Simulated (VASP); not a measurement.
**Run report: As, optical-spectrum calculation (part 1 of 3)**

The run: optical-spectrum calculation of As (R-3m, 2 atoms in the cell). Method and program: Kohn-Sham DFT of a periodic cell, PBE with TS-HI, VASP PAW PBE potentials, materialsproject, spin-polarised (VASP 6.6.1).

The structure derives from an entry of the Crystallography Open Database.

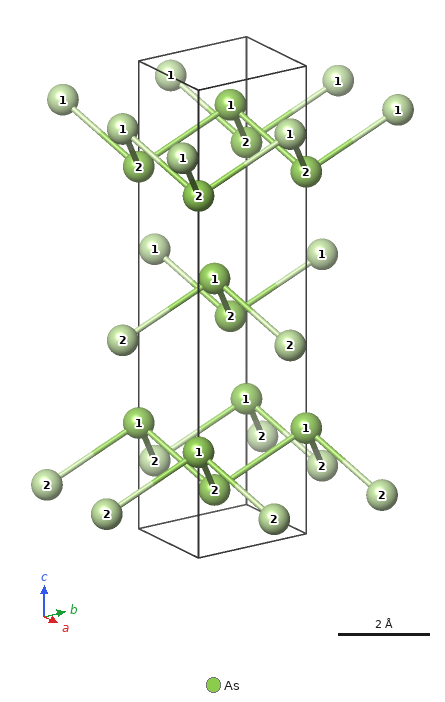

Fig. 1: The input geometry (ball-and-stick view of the cell 3 times as large as that of the calculation, set on its symmetry axes, seen slightly off an axis; neighbours outside the cell are drawn fainter; atoms are numbered from 1 in the order of the input). Near neighbours in the crystal (not all of them lie inside the picture): As has 3 As at 2.51 Å.

## INCAR
```
  PREC = Accurate
  ENCUT = 520
  EDIFF = 1E-6
  ISMEAR = -1
  SIGMA = 0.1
  LREAL = False
  LASPH = False
  NELM = 100
  ALGO = Normal
  ISIF = 2
  LWAVE = False
  LCHARG = False
  ISPIN = 2
  MAGMOM = 0.5 0.5
  LORBIT = 11
  GGA = PE
  IVDW = 21
  LOPTICS = True
  NBANDS = 53
  NEDOS = 2000
  CSHIFT = 0.1
```

## KPOINTS
```
regular mesh
0
Gamma
  3 3 3
```

## POSCAR
```
As
1.0
    1.8807968987      1.0858785957      3.5140619945
   -1.8807968987      1.0858785957      3.5140619945
    0.0000000000     -2.1717571915      3.5140619945
As
2
Cartesian
    0.0000000000      0.0000000000      2.3825340323
    0.0000000000     -0.0000000001      8.1596519512
```

Run as:
```bash
cat potpaw_PBE.64/As/POTCAR > POTCAR
mpirun -np 1 vasp_std > vasp.out
```

## OSZICAR
```
N       E                     dE             d eps       ncg     rms          rms(c)
DAV:   1     0.378696630695E+02    0.37870E+02   -0.28867E+03  1272   0.149E+02
DAV:   2    -0.800326655806E+01   -0.45873E+02   -0.42641E+02  1547   0.486E+01
DAV:   3    -0.936044051997E+01   -0.13572E+01   -0.13450E+01  1544   0.816E+00
DAV:   4    -0.936249933471E+01   -0.20588E-02   -0.20585E-02  1507   0.284E-01
DAV:   5    -0.936250011187E+01   -0.77716E-06   -0.77720E-06  1491   0.652E-03    0.392E+00
DAV:   6    -0.944840385167E+01   -0.85904E-01   -0.12483E-02  1467   0.208E-01    0.213E+00
DAV:   7    -0.944503357565E+01    0.33703E-02   -0.67197E-03  1464   0.175E-01    0.994E-01
DAV:   8    -0.944769803722E+01   -0.26645E-02   -0.27574E-03  1433   0.113E-01    0.242E-01
DAV:   9    -0.944745265276E+01    0.24538E-03   -0.13167E-04  1488   0.232E-02    0.510E-02
DAV:  10    -0.944749101672E+01   -0.38364E-04   -0.55614E-05  1433   0.144E-02    0.236E-02
DAV:  11    -0.944751039094E+01   -0.19374E-04   -0.12216E-05  1448   0.751E-03    0.105E-02
DAV:  12    -0.944751289082E+01   -0.24999E-05   -0.24080E-06  1462   0.318E-03    0.410E-03
DAV:  13    -0.944751305075E+01   -0.15992E-06   -0.40549E-07  1411   0.144E-03
   1 F= -.98716612E+01 E0= -.98713938E+01  d E =-.534813E-03  mag=     0.0000
 imaginary and real dielectric function
```

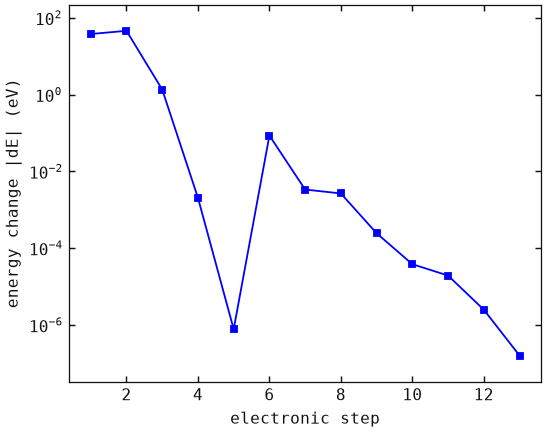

Fig. 2: Convergence of the self-consistent field: energy change |dE| against the electronic step. It takes 13 electronic steps. The density is held fixed in the first few steps, and dE rises again when its update begins.

## Parts of OUTCAR
```
PREC = Accurate
   ENCUT = 520
   EDIFF = 1E-6
   ISMEAR = -1
   LREAL = False
   LASPH = False
   NELM = 100
   ISIF = 2
   ISPIN = 2
   LORBIT = 11
   GGA = PE
   IVDW = 21
  IVDW =  21
  VDW_C6AU =    246.000 au
  VDW_ALPHA =   29.000 au
  VDW_R0AU =    4.101 au
  VDW_RADIUS =    50.000 A
  VDW_IDAMPF =  0
  VDW_S6 =     1.000
  VDW_SR =     0.950
  VDW_D =    20.000

 ion  position               nearest neighbor table
   1  0.226  0.226  0.226-   2 2.51   2 2.51   2 2.51
   2  0.774  0.774  0.774-   1 2.51   1 2.51   1 2.51

  LATTYP: Found a trigonal (rhomboedric) cell.
 ALAT       =     4.1310000000
 COS(alpha) =     0.5854247172

  Lattice vectors:

 A1 = (   1.8807968987,   1.0858785957,   3.5140619945)
 A2 = (  -1.8807968987,   1.0858785957,   3.5140619945)
 A3 = (   0.0000000000,  -2.1717571915,   3.5140619945)

Analysis of symmetry for initial positions (statically):
=====================================================================
 Subroutine PRICEL returns:
 Original cell was already a primitive cell.

 Routine SETGRP: Setting up the symmetry group for a
 trigonal (rhombohedral) supercell.

 Subroutine GETGRP returns: Found 12 space group operations
 (whereof 12 operations were pure point group operations)
 out of a pool of 12 trial point group operations.

The static configuration has the point symmetry D_3d.

Analysis of symmetry for dynamics (positions and initial velocities):
=====================================================================
 Subroutine PRICEL returns:
 Original cell was already a primitive cell.

 Routine SETGRP: Setting up the symmetry group for a
 trigonal (rhombohedral) supercell.

 Subroutine GETGRP returns: Found 12 space group operations
 (whereof 12 operations were pure point group operations)
 out of a pool of 12 trial point group operations.

The dynamic configuration has the point symmetry D_3d.

Analysis of structural, dynamic, and magnetic symmetry:
=====================================================================
 Subroutine PRICEL returns:
 Original cell was already a primitive cell.

 Routine SETGRP: Setting up the symmetry group for a
 trigonal (rhombohedral) supercell.

 Subroutine GETGRP returns: Found 12 space group operations
 (whereof 12 operations were pure point group operations)
 out of a pool of 12 trial point group operations.

The overall configuration has the point symmetry D_3d.

 Subroutine INISYM returns: Found 12 space group operations
 (whereof 12 operations are pure point group operations),
 and found     1 'primitive' translations

----------------------------------------------------------------------------------------

                                     Primitive cell

  volume of cell :      43.0610

  direct lattice vectors                    reciprocal lattice vectors
     1.880796899  1.085878596  3.514061995     0.265844760  0.153485544  0.094856987
    -1.880796899  1.085878596  3.514061995    -0.265844760  0.153485544  0.094856987
     0.000000000 -2.171757191  3.514061995     0.000000000 -0.306971087  0.094856987

  length of vectors
     4.131000000  4.131000000  4.131000000     0.321292852  0.321292852  0.321292852

  position of ions in fractional coordinates (direct lattice)
     0.226000000  0.226000000  0.226000000
     0.774000000  0.774000000  0.774000000

  ion indices of the primitive-cell ions
   primitive index   ion index
                 1           1
                 2           2

----------------------------------------------------------------------------------------

 KPOINTS: regular mesh

Automatic generation of k-mesh.
 Grid dimensions read from file:
 generate k-points for:    3    3    3

 Generating k-lattice:

  Cartesian coordinates                     Fractional coordinates (reciprocal lattice)
     0.088614920  0.051161848  0.031618996     0.333333333  0.000000000  0.000000000
    -0.088614920  0.051161848  0.031618996     0.000000000  0.333333333  0.000000000
     0.000000000 -0.102323696  0.031618996     0.000000000  0.000000000  0.333333333

  Length of vectors
     0.107097617  0.107097617  0.107097617

  Shift w.r.t. Gamma in fractional coordinates (k-lattice)
     0.000000000  0.000000000  0.000000000

 Subroutine IBZKPT returns following result:
 ===========================================

 Found      6 irreducible k-points:

 Following reciprocal coordinates:
            Coordinates               Weight
  0.000000  0.000000  0.000000      1.000000
  0.333333 -0.000000 -0.000000      6.000000
  0.333333  0.333333 -0.000000      6.000000
 -0.333333  0.333333  0.000000      6.000000
  0.333333  0.333333  0.333333      2.000000
 -0.333333  0.333333  0.333333      6.000000
   k-points           NKPTS =      6   k-points in BZ     NKDIM =      6   number of bands    NBANDS=     53
   number of dos      NEDOS =   2000   number of ions     NIONS =      2
   total plane-waves  NPLWV =  32768
   dimension x,y,z NGX =    32 NGY =   32 NGZ =   32
   dimension x,y,z NGXF=    64 NGYF=   64 NGZF=   64
   ions per type =               2
   NGX,Y,Z   is equivalent  to a cutoff of  12.88, 12.88, 12.88 a.u.
   NGXF,Y,Z  is equivalent  to a cutoff of  25.76, 25.76, 25.76 a.u.
 SYSTEM =  unknown system
   PREC   = accura    normal or accurate (medium, high low for compatibility)
   ISTART =      0    job   : 0-new  1-cont  2-samecut
   ICHARG =      2    charge: 1-file 2-atom 10-const
   ISPIN  =      2    spin polarized calculation?
   LNONCOLLINEAR =      F non collinear calculations
   LSORBIT =      F    spin-orbit coupling
   LASPH  =      F    aspherical Exc in radial PAW
   ENCUT  =  520.0 eV  38.22 Ry    6.18 a.u.   7.68  7.68  7.68*2*pi/ulx,y,z
   NELM   =    100;   NELMIN=  2; NELMDL= -5     # of ELM steps
   EDIFF  = 0.1E-05   stopping-criterion for ELM
   LREAL  =      F    real-space projection
   EDIFFG = 0.1E-04   stopping-criterion for IOM
   NSW    =      0    number of steps for IOM
   IBRION =     -1    ionic relax: 0-MD 1-quasi-New 2-CG
   NFREE  =      0    steps in history (QN), initial steepest desc. (CG)
   ISIF   =      2    stress and relaxation
   ISYM   =      2    0-nonsym 1-usesym 2-fastsym
   POTIM  = 0.5000    time-step for ionic-motion
   TEBEG  =    0.0;   TEEND  =   0.0 temperature during run
   PSTRESS=    0.0 pullay stress
   NELECT =      10.0000    total number of electrons
   NUPDOWN=      -1.0000    fix difference up-down
   EMIN   =  10.00;   EMAX   =-10.00  energy-range for DOS
   EFERMI =   0.00;   METHOD = LEGACY
   ISMEAR =    -1;   SIGMA  =   0.10  broadening in eV -4-tet -1-fermi 0-gaus
   EFERMI_NEDOS =   21; number of points for ismear=-14 and -15
   IALGO  =     38    algorithm
   IMIX   =      4    mixing-type and parameters
     AMIX     =   0.40;   BMIX     =  1.00
     AMIX_MAG =   1.60;   BMIX_MAG =  1.00
  volume/ion in A,a.u.               =      21.53       145.29
  Fermi-wavevector in a.u.,A,eV,Ry     =   1.006268  1.901570 13.776916  1.012575
  Thomas-Fermi vector in A             =   2.138999
   LORBIT       =     11    0 simple, 1 ext, 2 COOP (PROOUT), +10 PAW based schemes
   GGA     = PE    functional components
   LHFCALC =     F    Hartree Fock is set to
   AEXX    =    0.0000 exact exchange contribution
   IVDW    =    21    specifies the selected vdW correction
   LEPSILON=     F    determine dielectric tensor
   LRPA    =     F    only Hartree local field effects (RPA)
 spin polarized calculation
  energy-cutoff  :      520.00
  volume of cell :       43.06
 maximum number of plane-waves:      1163
   NGX = 15   NGY = 15   NGZ = 15

 number of electron      10.0000000 magnetization      -0.0032230

 number of electron      10.0000000 magnetization       0.0000046

 Free energy of the ion-electron system (eV)
  ---------------------------------------------------
  ext. energy  EPLUGINS =         0.00000000
  ---------------------------------------------------
  free energy    TOTEN  =        -9.44751305 eV

  energy without entropy =       -9.44697824  energy(sigma->0) =       -9.44724564

 E-fermi :   5.3464     XC(G=0):  -9.9669     alpha+bet :-10.2450

 val. band max:        4.7348531930   @ k =   0.3333   0.3333   0.3333
 cond. band min:       6.0627272085   @ k =   0.3333  -0.0000  -0.0000
 fundamental gap:      1.3278740155
 Fermi energy:         5.3463999453

 spin component 1

 k-point     1 :       0.0000    0.0000    0.0000
  band No.  band energies     occupation
      1      -9.5697      1.00000
      2      -0.3407      1.00000
      3       2.9597      1.00000
      4       3.4630      1.00000
      5       3.4630      1.00000
      6       7.1475      0.00000
      7       8.3946      0.00000
      8       8.3946      0.00000
      9      12.3270      0.00000
     10      12.3270      0.00000
     11      12.7882      0.00000
     12      14.2114      0.00000
     13      14.2114      0.00000
     14      14.3916      0.00000
     15      14.6084      0.00000
     16      27.9084      0.00000
     17      27.9084      0.00000

 k-point     2 :       0.3333   -0.0000   -0.0000
  band No.  band energies     occupation
      1      -8.1173      1.00000
      2      -3.8330      1.00000
      3       2.6184      1.00000
      4       2.8068      1.00000
      5       4.3374      0.99996
      6       6.0627      0.00077
      7       6.6990      0.00000
      8       7.2360      0.00000
      9      12.2481      0.00000
     10      13.3763      0.00000
     11      14.4295      0.00000
     12      17.7203      0.00000
     13      19.8737      0.00000
     14      19.9383      0.00000
     15      20.5463      0.00000
     16      22.3835      0.00000
     17      22.6281      0.00000

 k-point     3 :       0.3333    0.3333   -0.0000
  band No.  band energies     occupation
      1      -7.8911      1.00000
      2      -3.2024      1.00000
      3       0.4384      1.00000
      4       1.7482      1.00000
      5       2.1949      1.00000
      6       7.2623      0.00000
      7       9.8169      0.00000
      8      10.2821      0.00000
      9      11.7179      0.00000
     10      14.9878      0.00000
     11      15.3629      0.00000
     12      16.9617      0.00000
     13      17.9760      0.00000
     14      19.8396      0.00000
     15      20.7261      0.00000
     16      21.9843      0.00000
     17      22.9183      0.00000

 k-point     4 :      -0.3333    0.3333    0.0000
  band No.  band energies     occupation
      1      -5.8945      1.00000
      2      -5.7344      1.00000
      3      -0.5075      1.00000
      4       2.2152      1.00000
      5       2.2498      1.00000
      6       8.0457      0.00000
      7       8.1670      0.00000
      8      11.3729      0.00000
      9      12.0067      0.00000
     10      13.3626      0.00000
     11      15.5462      0.00000
     12      18.0073      0.00000
     13      20.7682      0.00000
     14      20.9732      0.00000
     15      21.8680      0.00000
     16      22.3059      0.00000
     17      24.5216      0.00000

 k-point     5 :       0.3333    0.3333    0.3333
  band No.  band energies     occupation
      1      -8.7191      1.00000
      2      -3.6185      1.00000
      3       3.6251      1.00000
      4       3.6251      1.00000
      5       4.7348      0.99780
      6       6.7167      0.00000
      7       6.7167      0.00000
      8       7.3383      0.00000
      9      12.4277      0.00000
     10      14.1358      0.00000
     11      14.1358      0.00000
     12      18.0455      0.00000
     13      18.4939      0.00000
     14      18.4939      0.00000
     15      18.5009      0.00000
     16      20.3441      0.00000
     17      20.3441      0.00000

 k-point     6 :      -0.3333    0.3333    0.3333
  band No.  band energies     occupation
      1      -7.1613      1.00000
      2      -4.5230      1.00000
      3      -0.5222      1.00000
      4       2.1462      1.00000
      5       3.2890      1.00000
      6       7.8380      0.00000
      7       8.4000      0.00000
      8      11.4172      0.00000
      9      12.0147      0.00000
     10      13.9146      0.00000
     11      15.3128      0.00000
     12      17.9870      0.00000
     13      20.0209      0.00000
     14      20.3589      0.00000
     15      21.6253      0.00000
     16      22.2620      0.00000
     17      23.0879      0.00000
 Fermi energy:         5.3463999453

 spin component 2

 k-point     1 :       0.0000    0.0000    0.0000
  band No.  band energies     occupation
      1      -9.5697      1.00000
      2      -0.3406      1.00000
      3       2.9597      1.00000
      4       3.4630      1.00000
      5       3.4630      1.00000
      6       7.1475      0.00000
      7       8.3946      0.00000
      8       8.3946      0.00000
      9      12.3270      0.00000
     10      12.3270      0.00000
     11      12.7883      0.00000
     12      14.2114      0.00000
     13      14.2114      0.00000
     14      14.3919      0.00000
     15      14.6088      0.00000
     16      27.9084      0.00000
     17      27.9084      0.00000

 k-point     2 :       0.3333   -0.0000   -0.0000
  band No.  band energies     occupation
      1      -8.1173      1.00000
      2      -3.8330      1.00000
      3       2.6184      1.00000
      4       2.8068      1.00000
      5       4.3375      0.99996
      6       6.0628      0.00077
      7       6.6990      0.00000
      8       7.2360      0.00000
      9      12.2483      0.00000
     10      13.3764      0.00000
     11      14.4295      0.00000
     12      17.7205      0.00000
     13      19.8739      0.00000
     14      19.9383      0.00000
     15      20.5464      0.00000
     16      22.3835      0.00000
     17      22.6282      0.00000

 k-point     3 :       0.3333    0.3333   -0.0000
  band No.  band energies     occupation
      1      -7.8911      1.00000
      2      -3.2024      1.00000
      3       0.4384      1.00000
      4       1.7481      1.00000
      5       2.1949      1.00000
      6       7.2624      0.00000
      7       9.8169      0.00000
      8      10.2821      0.00000
      9      11.7180      0.00000
     10      14.9877      0.00000
     11      15.3629      0.00000
     12      16.9619      0.00000
     13      17.9759      0.00000
     14      19.8397      0.00000
     15      20.7262      0.00000
     16      21.9845      0.00000
     17      22.9184      0.00000

 k-point     4 :      -0.3333    0.3333    0.0000
  band No.  band energies     occupation
      1      -5.8945      1.00000
      2      -5.7344      1.00000
      3      -0.5075      1.00000
      4       2.2152      1.00000
      5       2.2498      1.00000
      6       8.0458      0.00000
      7       8.1671      0.00000
      8      11.3729      0.00000
      9      12.0068      0.00000
     10      13.3627      0.00000
     11      15.5462      0.00000
     12      18.0073      0.00000
     13      20.7684      0.00000
     14      20.9733      0.00000
     15      21.8681      0.00000
     16      22.3059      0.00000
     17      24.5216      0.00000

 k-point     5 :       0.3333    0.3333    0.3333
  band No.  band energies     occupation
      1      -8.7191      1.00000
      2      -3.6185      1.00000
      3       3.6250      1.00000
      4       3.6250      1.00000
      5       4.7349      0.99780
      6       6.7167      0.00000
      7       6.7167      0.00000
      8       7.3383      0.00000
      9      12.4279      0.00000
     10      14.1358      0.00000
     11      14.1358      0.00000
     12      18.0458      0.00000
     13      18.4939      0.00000
     14      18.4939      0.00000
     15      18.5010      0.00000
     16      20.3441      0.00000
     17      20.3441      0.00000
```
